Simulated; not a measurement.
# ScOF (P2_1/c):H_i (+1), local modes and isotope shifts

Aim: the vibrational modes that H_i brings to ScOF (P2_1/c) at charge +1. Model: a cell of 48 host atoms with 1 H put in, relaxed beforehand.

Main program and level: unnamed code; plane-wave PAW DFT, PBEsol; finite-displacement force constants among the atoms nearest to a defect, the others at rest.

## Step 1: The structure

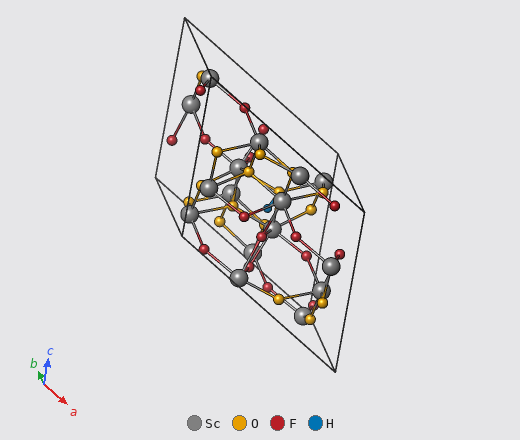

The cell as given, slightly off an axis (scandium grey, oxygen orange, fluorine red, hydrogen blue).

The cell holds 49 atoms: 16 Sc, 16 O, 16 F and 1 H. Its edges and angles: a = 9.451 Å, b = 8.407 Å, c = 9.451 Å, α = 109.8°, β = 114.3°, γ = 108.8°. It derives from ScOF (space group P2_1/c). Nearest the centre at fractional (0.500, 0.426, 0.547): H49 at 0.73 Å, O32 at 0.92 Å, Sc1 at 1.62 Å, O21 at 2.02 Å, F43 at 2.07 Å, O17 at 2.08 Å, Sc7 at 2.32 Å, Sc12 at 2.33 Å. The cell carries charge +1.

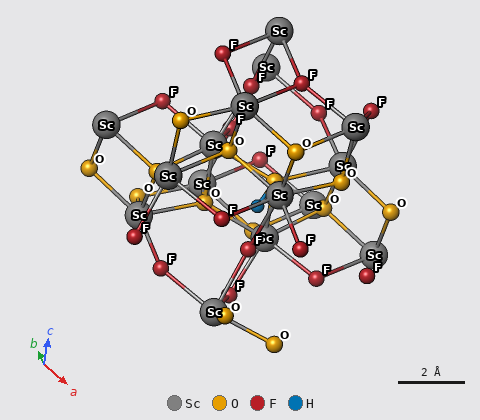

The atoms within 5 Å of the centre. Bonds to atoms that aren't drawn are left out.

The cell's shortest repeat is 8.4 Å.

## Step 2: Vibrational modes, charge +1

Displacing only the atoms next to the defect is far cheaper than the whole cell and serves for modes that stay there; each atom costs up to six self-consistent solves.

The 14 atoms nearest to the defect's light atom are displaced in turn, the others stay at rest.

The choice cuts a shell of neighbours at 3.24 Å, so modes on the outermost atoms depend on the cut, which can also split degenerate modes.

phon.qp1.n14/input.yaml reads:

```yaml
crystal:
  lattice:
    - [-6.0530124, 5.12448978, 5.14087464]
    - [4.25451339, -5.12448978, 5.1297129]
    - [6.0530124, 5.12448978, -5.14087464]
  atoms:
    - { symbol: Sc, position: [0.36731226392, 0.49098649983, 0.57867364576] }
    - { symbol: Sc, position: [0.37592018658, 0.98965843285, 0.081939873] }
    - { symbol: Sc, position: [0.88108880295, 0.49387490559, 0.08837543127] }
    - { symbol: Sc, position: [0.88332720544, 0.99740682638, 0.58353382803] }
    - { symbol: Sc, position: [0.09019225812, 0.2599879793, 0.13849718652] }
    - { symbol: Sc, position: [0.09135450279, 0.76382765249, 0.64086213498] }
    - { symbol: Sc, position: [0.59289893418, 0.24200757115, 0.65471318455] }
    - { symbol: Sc, position: [0.59041383533, 0.76337391261, 0.13717172298] }
    - { symbol: Sc, position: [0.11994998922, 0.01281009247, 0.4178680167] }
    - { symbol: Sc, position: [0.11765328813, 0.5104870447, 0.91893059342] }
    - { symbol: Sc, position: [0.61761684898, 0.00696014123, 0.92046805705] }
    - { symbol: Sc, position: [0.62636474938, 0.52621875488, 0.40322127737] }
    - { symbol: Sc, position: [0.40387889798, 0.24214097842, 0.86057903902] }
    - { symbol: Sc, position: [0.40306778947, 0.73782107214, 0.35801916238] }
    - { symbol: Sc, position: [0.90515484804, 0.24153032716, 0.35988238292] }
    - { symbol: Sc, position: [0.91142360178, 0.74268172861, 0.86204329824] }
    - { symbol: O, position: [0.38302713024, 0.28135269463, 0.64631067189] }
    - { symbol: O, position: [0.37562286871, 0.77875961692, 0.14464526336] }
    - { symbol: O, position: [0.87817938574, 0.27673173862, 0.14526910157] }
    - { symbol: O, position: [0.87761050753, 0.78221227467, 0.64472540925] }
    - { symbol: O, position: [0.36889223086, 0.47264519968, 0.34963315996] }
    - { symbol: O, position: [0.36361408991, 0.97185855781, 0.85222083736] }
    - { symbol: O, position: [0.86100990803, 0.47239064453, 0.85188225129] }
    - { symbol: O, position: [0.86732648781, 0.97515308976, 0.35007507814] }
    - { symbol: O, position: [0.12101218446, 0.22648644136, 0.3568346694] }
    - { symbol: O, position: [0.11618893989, 0.72125988654, 0.85406342887] }
    - { symbol: O, position: [0.61937593596, 0.22130350908, 0.86301320688] }
    - { symbol: O, position: [0.62093182434, 0.73005960281, 0.35179958275] }
    - { symbol: O, position: [0.13275642296, 0.03198691731, 0.64891548853] }
    - { symbol: O, position: [0.13008586846, 0.52850182536, 0.1494667262] }
    - { symbol: O, position: [0.62957935444, 0.02988579717, 0.14999442018] }
    - { symbol: O, position: [0.6243403644, 0.52241899683, 0.63555381453] }
    - { symbol: F, position: [0.48608729988, 0.29967748452, 0.13169110445] }
    - { symbol: F, position: [0.48230649515, 0.7958137595, 0.63269707784] }
    - { symbol: F, position: [0.98293086673, 0.30068328594, 0.6329786663] }
    - { symbol: F, position: [0.99241367055, 0.80237097553, 0.1355603537] }
    - { symbol: F, position: [0.33174280024, 0.45291893159, 0.93846491687] }
    - { symbol: F, position: [0.33307176719, 0.94681508004, 0.44568587872] }
    - { symbol: F, position: [0.82950648088, 0.45272307384, 0.43545156677] }
    - { symbol: F, position: [0.83057355496, 0.94622667878, 0.93639426099] }
    - { symbol: F, position: [0.01193395218, 0.20362462005, 0.86767583466] }
    - { symbol: F, position: [0.00838822224, 0.70282997354, 0.3681069371] }
    - { symbol: F, position: [0.50513618353, 0.20126357801, 0.37246330057] }
    - { symbol: F, position: [0.5105923035, 0.70007171964, 0.86566197515] }
    - { symbol: F, position: [0.16291193721, 0.04831385676, 0.05938491061] }
    - { symbol: F, position: [0.16135095055, 0.55007567377, 0.561901852] }
    - { symbol: F, position: [0.66501858022, 0.04437274831, 0.56664585877] }
    - { symbol: F, position: [0.66473003095, 0.55119115948, 0.06247011153] }
    - { symbol: H, position: [0.54856787933, 0.38514625055, 0.51927336833] }
  host:
    repeats: [1, 1, 1]
    atoms:
      - { symbol: Sc, position: [0.38002762, 0.48988169, 0.58187465] }
      - { symbol: Sc, position: [0.38002762, 0.98988169, 0.08187465] }
      # ... 46 more atoms of the perfect host
total_charge: 1
basis:
  ecutwfc: 420
  xc_grid: 2
hamiltonian:
  xc: pbesol
kpoints:
  mp_grid: { grid: [1, 1, 1] }
scf:
  occupations: { method: fermi_dirac, width: 0.01 }
  max_iter: 100
output: {}
checkpoint:
  read: "../qp1.relax_smeared.run"
  write: "../phon.qp1.n14.run"
  compress: false
  write_wavefunctions: false
  write_every: 100000
phonons:
  supercell: [1, 1, 1]
  displaced_sites: [0, 6, 11, 15, 16, 19, 20, 22, 31, 32, 37, 38, 42, 48]
```

Run with:

```bash
> dft run input.yaml --threads 4 --pin off --max-ram 7536MiB --backend cpu --events-out ev --progress --plain --runs-dir out
```

Numbers of over 12 decimals in the logs are rounded to 6 here.

Output:

```text
[... repeated set-up lines and file paths are left out, and long positions are rounded to six places ...]
Engine: dft, x86_64-unknown-linux-gnu
Pseudopotentials: kind: paw
Pseudopotential: Sc, paw, valence charge 11, recommended cutoff 420 eV (normal), Sc.paw
Pseudopotential: O, paw, valence charge 6, recommended cutoff 420 eV (normal), O.paw
Pseudopotential: F, paw, valence charge 7, recommended cutoff 420 eV (normal), F.paw
Pseudopotential: H, paw, valence charge 1, recommended cutoff 420 eV (normal), H.paw
Functional definition: PBEsol
  exchange = pbesol_x
  correlation = pbesol_c
Crystal: 49 atoms, lattice volume = 542.398 Å³
Basis set: ecut = 420 eV, 10587 PW (Γ), exchange–correlation on 128×120×128 points (8 copies of the dense FFT grid, shifted against one another)
Bands: 241, of which v1, the nominal top of the filled ones, is band 192 counted from 1 (191 counted from 0)
Symmetry: 1 space group operations
k-points: 1
Non-local potential: Sc, projectors of the file, l = 0: 3, l = 1: 2, l = 2: 3, l = 3: 1
Non-local potential: O, projectors of the file, l = 0: 2, l = 1: 2, l = 2: 1
Non-local potential: F, projectors of the file, l = 0: 2, l = 1: 2, l = 2: 1
Non-local potential: H, projectors of the file, l = 0: 2, l = 1: 1
PAW form: soft (Blöchl's): semilocal exchange-correlation on the pseudo side does not see the compensation charge
PAW frozen core: Sc, regenerated for the run's functional, and the local potential with it (the file was generated under x = pbe(κ = 0.804, μ = 0.219515), c = pbe(β = 0.066725))
PAW frozen core: O, regenerated for the run's functional, and the local potential with it (the file was generated under x = pbe(κ = 0.804, μ = 0.219515), c = pbe(β = 0.066725))
PAW frozen core: F, regenerated for the run's functional, and the local potential with it (the file was generated under x = pbe(κ = 0.804, μ = 0.219515), c = pbe(β = 0.066725))
PAW one-centre angular grid: Sc, 590 points (default); XC on 64 Gauss nodes
PAW one-centre angular grid: O, 110 points (default); XC on 64 Gauss nodes
PAW one-centre angular grid: F, 110 points (default); XC on 64 Gauss nodes
PAW one-centre angular grid: H, 110 points (default); XC on 64 Gauss nodes
Initial density: read from a saved state, or passed on in memory by an earlier SCF of this step, an earlier step, the calling program or the single point that the run made first
Initial wavefunctions: those read from a saved state, or passed on in memory by an earlier step or the calling program
Functional: x = pbesol(κ = 0.804, μ = 0.123457), c = pbesol(β = 0.046)
iter 1 solved again at ethr=5.20e-12 eV; its pass at ethr=3.10e-3 eV (dr2=2.00e-8 eV) is discarded
SCF iter   1: F=—  HF=-55684.417869 eV  |F-HF|=—  |Δ(HF+E_count)|=         —  Δρ=1.81e-6  dr2=2.00e-8  ethr=5.20e-12  ⟨swp⟩=4.0  Hψ=693  notcnv=0
preconditioner: auto → Resta (q_TF=auto, 2.576 Å⁻¹)  ε∞=3.9  [insulator: Δε(μ)=4.658 eV  Ē_g=17.652 eV  σ=0.010 eV  W_gap=1.00  n_scr=154 (ndim 8)  ℏωp=29.9 eV  f_vac=0.062  D(μ)=0.00/eV (n_scr^D=0)  ε∞_Penn≈3.9]
SCF iter   2: F=—  HF=-55684.417869 eV  |F-HF|=—  |Δ(HF+E_count)|=   3.15e-9  Δρ=1.07e-6  dr2=8.35e-9  ethr=5.20e-12  ⟨swp⟩=2.0  Hψ=336  notcnv=0
SCF iter   3: F=—  HF=-55684.417869 eV  |F-HF|=—  |Δ(HF+E_count)|=   4.14e-9  Δρ=9.78e-7  dr2=4.88e-9  ethr=2.17e-12  ⟨swp⟩=2.0  Hψ=353  notcnv=0
SCF iter   4: F=—  HF=-55684.417869 eV  |F-HF|=—  |Δ(HF+E_count)|=  1.75e-10  Δρ=1.31e-7  dr2=9.17e-11  ethr=1.27e-12  ⟨swp⟩=2.0  Hψ=350  notcnv=0
SCF iter   5: F=-55684.417869 eV  HF=-55684.417869 eV  |F-HF|=1.46e-11  |Δ(HF+E_count)|=  6.55e-11  Δρ=8.71e-8  dr2=3.37e-11  ethr=1.00e-12  ⟨swp⟩=5.0  Hψ=710  notcnv=0
SCF 1 converged in 5 iterations: F = -55684.417869 eV  dr2 = 3.37e-11
[...]
SCF 2 converged in 8 iterations: F = -55684.417842 eV  dr2 = 3.54e-12
[...]
SCF 3 converged in 5 iterations: F = -55684.417841 eV  dr2 = 1.85e-12
[...]
SCF 10 converged in 9 iterations: F = -55684.417817 eV  dr2 = 5.55e-12
[...]
SCF 11 converged in 5 iterations: F = -55684.417820 eV  dr2 = 2.15e-12
[...]
SCF 12 converged in 9 iterations: F = -55684.417821 eV  dr2 = 5.20e-12
[...]
SCF 13 converged in 5 iterations: F = -55684.417820 eV  dr2 = 1.57e-12
[...]
SCF 14 converged in 9 iterations: F = -55684.417842 eV  dr2 = 3.41e-12
[...]
SCF 81 converged in 5 iterations: F = -55684.417814 eV  dr2 = 2.16e-12
[...]
SCF 82 converged in 9 iterations: F = -55684.417821 eV  dr2 = 4.52e-12
[...]
SCF 83 converged in 5 iterations: F = -55684.417821 eV  dr2 = 2.31e-12
[...]
SCF 84 converged in 9 iterations: F = -55684.417823 eV  dr2 = 4.62e-12
[...]
SCF 85 converged in 5 iterations: F = -55684.417824 eV  dr2 = 2.36e-12
SCF converged after 5 iterations
Free energy (F): -55684.417869 eV
Harris-Foulkes:  -55684.417869 eV  (|F-HF|=1.46e-11)
Internal energy: -55684.417869 eV  (E = F + TS)
E sigma→0 (E₀):  -55684.417869 eV
Fermi energy:    9.792114 eV
--- Per-component energies (eV) ---
  E_band       = -2826.875302
  E_kinetic    = 10340.566956
  E_local      = -26137.520384  (includes V_loc(G=0)·N_el)
  E_nonlocal   = 3218.549907
  E_hartree    = 9213.064448
  E_xc         = -4119.650325
  E_vxc        = -5232.116320  (∫ρ·V_xc dr)
  E_paw        = -20426.446306  (= ΣΔE_a)
  E_vpaw       = -3442.555687  (= ΣTr[D̂ρ^β])
  E_aug_tail   = 0.071353  (compensation charges beyond the density's cutoff)
  E_ewald      = -27776.361606
  E_core_change = 3.308089  (= ΣΔE_core)
  E_smearing   = -0.000000  (= −TS)
  E_closure    = 0.000000  (closes the sum)
  E_deformation_potential = 17.875804  (in the stress; not in F)
  Σ components = -55684.417869   (vs F -55684.417869, Δ=0.00e0)
--- Forces (eV/Å), atoms counted from 1 ---
  atom   1  Sc     0.00065550    -0.00047242     0.00016875
  atom   2  Sc     0.00484914     0.00013929     0.00048321
  [... 4 atoms left out ...]
  atom   7  Sc    -0.00014916     0.00565913    -0.00723571
  [... 4 atoms left out ...]
  atom  12  Sc    -0.00105148    -0.00284843     0.00065334
  [... 4 atoms left out ...]
  atom  17  O      0.00136876    -0.00127983     0.00051199
  [... 3 atoms left out ...]
  atom  21  O      0.00065831     0.00320350     0.00118005
  [... 3 atoms left out ...]
  atom  25  O      0.00041567     0.00023105     0.00000793
  [... 6 atoms left out ...]
  atom  32  O     -0.00967973    -0.00375936    -0.00589859
  [... 1 atom left out ...]
  atom  34  F     -0.00053819     0.00067234    -0.00143588
  [... 8 atoms left out ...]
  atom  43  F      0.00136924    -0.00008051    -0.00008571
  [... 5 atoms left out ...]
  atom  49  H      0.00526409    -0.00235026     0.00672935
  max |Σ_I F_I| component: 3.01e-6 eV/Å
--- Band table (eV) ---
  k-point 0: bands = ["-39.6684", "-39.5877", "-39.5704", "-39.5375", [... 233 left out ...] "13.9830", "14.0211", "14.0549", "14.1128"]
--- Phonons: 84 displaced members + reference (amplitude 0.0025 Å, Σ member SCF iterations 589) ---
  symmetry images taken by strict's conditions (phonons.symmetry_images: auto; settled by no image being taken that strict refuses)
  force constants formed among 14 of 49 sites (Sc 0, Sc 6, Sc 11, Sc 15, O 16, O 19, O 20, O 22, O 31, F 32, F 37, F 38, F 42, H 48); the other 35 at rest. The modes move the named sites alone.
  the frequencies, the zero-point energy and the sums are of the block with the acoustic sum rule laid on its rows. Row sums over every site: 8.3e-4 eV/Å² at the most
  transpose residual: 3.9e-4 eV/Å²
  largest component of a force at the reference: 9.7e-3 eV/Å on a named site, 4.8e-3 eV/Å on a site at rest
  frequencies among the named sites at Γ of the cell (cm⁻¹): 143.63 164.20 173.11 186.59 201.09 214.77 221.62 224.62 232.25 235.05 261.44 272.61 283.65 287.17 297.16 298.19 309.36 313.87 318.13 322.26 334.07 355.57 361.27 376.96 387.91 409.86 421.15 432.43 [...]
  unstable modes among the named sites: 0
  frequencies as built, with no sum rule (cm⁻¹): 143.62 164.19 173.11 186.59 201.09 214.76 221.62 224.62 232.25 235.05 261.44 272.61 283.65 287.17 297.16 298.19 309.36 313.87 318.12 322.26 334.07 355.57 361.26 376.95 387.91 409.86 421.15 432.43 447.46 451.27 [...]
  zero-point energy: 1.173788 eV/cell   skipped modes (ω ≤ 0): 0
  not written: the harmonic force-constant file, the file of eigenvectors (these modes' are written with the force constants), the density of states and the dispersion, which are of every site
```

Run time: 2 min. Hardware: 4 threads of Intel Xeon 6975P-C (Granite Rapids), shared host; peak memory 0.88 GiB.

In the SCF lines HF is the Harris–Foulkes energy and dr2 the Hartree energy of the density residual, in eV; the loop may stop once dr2 is under the threshold and the program's other checks hold. Hψ counts applications of the Hamiltonian.

Frequencies (cm⁻¹): 144, 164, 173, 187, 201, 215, 222, 225, 232, 235, 261, 273, 284, 287, 297, 298, 309, 314, 318, 322, 334, 356, 361, 377, 388, 410, 421, 432, 447, 451, 463, 484, 485, 495, 506, 543, 556, 562, 574, 834, 1517, 2975.

The highest modes, neighbours within 0.3 cm⁻¹ together, with the atoms that hold the largest share of the mass-weighted motion:

```tsv
mode (cm⁻¹)	modes	mostly on	share
2975	1	H49	0.93
1517	1	H49	0.99
834	1	H49	0.85
574	1	5 O atoms	0.88
562	1	5 O atoms	0.86
556	1	5 O atoms	0.89
543	1	5 O atoms	0.94
506	1	4 O atoms	0.79
495	1	5 O atoms	0.85
485	1	4 O atoms	0.75
484	1	5 O atoms	0.91
463	1	5 O atoms	0.74
```

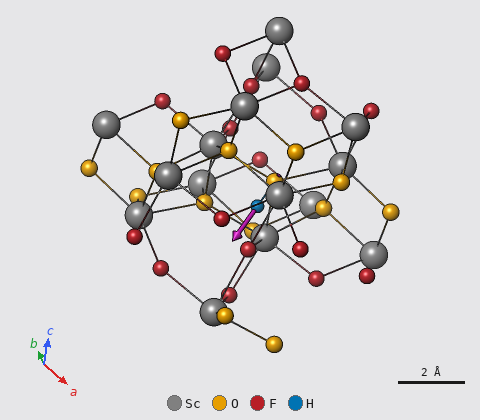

Displacements in the mode at 2975 cm⁻¹; arrows are exaggerated. Bonds to atoms that aren't drawn are left out.

The same force constants with one atom's mass changed (harmonic; one of equivalent atoms and modes; a selection: the three modes with most weight on each atom were tried, and rows pass where the shift fits the atom's share). 0.113 u is the muon, whose zero-point motion makes the harmonic value poor.

```tsv
atom	mass (u)	new mass (u)	mode (cm⁻¹)	with the new mass (cm⁻¹)	old over new
H49	1.008	0.113	2975	8609	0.346
H49	1.008	0.113	1517	4494	0.338
H49	1.008	2.014	2975	2175	1.368
H49	1.008	2.014	1517	1081	1.403
H49	1.008	2.014	834	648	1.286
H49	1.008	3.016	2975	1834	1.622
H49	1.008	3.016	1517	891	1.703
O32	15.999	17.999	562	557	1.009
O32	15.999	17.999	388	380	1.020
O32	15.999	17.999	173	171	1.014
```

## Step 3: Fewer atoms displaced

How many atoms must move for the mode to settle, and what does each cost?

The input phon.qp1.n1/input.yaml has the atoms of phon.qp1.n14/input.yaml; these sections differ:

```yaml
checkpoint:
  read: "../qp1.relax_smeared.run"
  write: "../phon.qp1.n1.run"
  compress: false
  write_wavefunctions: false
  write_every: 100000
phonons:
  supercell: [1, 1, 1]
  displaced_sites: [48]
```

Output:

```text
[...]
Crystal: 49 atoms, lattice volume = 542.398 Å³
Basis set: ecut = 420 eV, 10587 PW (Γ), exchange–correlation on 128×120×128 points (8 copies of the dense FFT grid, shifted against one another)
Bands: 241, of which v1, the nominal top of the filled ones, is band 192 counted from 1 (191 counted from 0)
[... 1 set-up line as in the run before ...]
k-points: 1
[...]
--- Band table (eV) ---
[...]
force constants formed among 1 of 49 sites (H 48); the other 48 at rest. The modes move the named sites alone.
[...]
transpose residual: 3.2e-4 eV/Å²
[...]
frequencies among the named sites at Γ of the cell (cm⁻¹): 786.23 1506.08 2876.33
  unstable modes among the named sites: 0
  frequencies as built, with no sum rule (cm⁻¹): 786.22 1506.09 2876.33
  zero-point energy: 0.320415 eV/cell   skipped modes (ω ≤ 0): 0
[...]
[key lines of the parts left out:]
SCF converged after 5 iterations
Free energy (F): -55684.417869 eV
Fermi energy:    9.792114 eV
```

Run time: 10 s. Hardware: 4 threads; peak memory 0.84 GiB.

The three highest modes against the number of displaced atoms:

```tsv
atoms	modes (cm⁻¹)	time
1	2876, 1506, 786	10 s
2	2975, 1508, 811	19 s
4	2975, 1512, 818	36 s
8	2975, 1517, 833	70 s
14	2975, 1517, 834	2 min
```

## Step 4: Summary of results

```
atoms displaced      : 14
highest modes        : 2975, 1517, 834, 574 cm⁻¹
highest mode lies on : H49, share 0.93
```

The highest mode among the displaced atoms lies at 2975 cm⁻¹, with a share of 0.93 on H49. More than 3 % above the host's highest zone-centre mode (717 cm⁻¹, from a linear-response run of the host's unit cell, which may be at another functional or a lower cutoff, so it is good to some per cent) lie 2975 cm⁻¹ (H49), 1517 cm⁻¹ (H49), 834 cm⁻¹ (H49). A mode above the host's spectrum can't spread into the crystal, and holding atoms can only lower the highest mode, so that one is local unless the host has higher modes off the zone centre. In the relaxed cell the nearest neighbours of H49 are O32 at 1.01 Å, F43 at 1.47 Å and Sc12 at 2.03 Å. Deuterium moves the 2975 cm⁻¹ mode to 2175 cm⁻¹, a ratio of 1.368 against √2 = 1.414 for a hydrogen on a fixed wall. These values are harmonic: anharmonicity lowers a free stretch of hydrogen by some per cent, and for hydrogen in a short hydrogen bond or a bridge it is much larger. The highest mode is within 1 % of its last value from 2 atoms on, at 19 s against 2 min. Limits: harmonic modes at zero temperature, the far atoms held, one cell of 49 atoms sampled at the zone centre, and PBEsol's own bond lengths, which move frequencies by a few per cent.

[Logs are printed without paths, hosts, clocks, repeated set-up lines and the standing remarks that a program may print on its own settings, such as how far it seeks lower states.]

[Hosts, paths, dates, database ids (printed as entryN), source tags and the programs' standing remarks are cut or masked in the printed files.]

[For some hosts the program warned that the k-mesh of the response run may be too coarse for force constants and the static dielectric constant; such warnings are not shown here.]
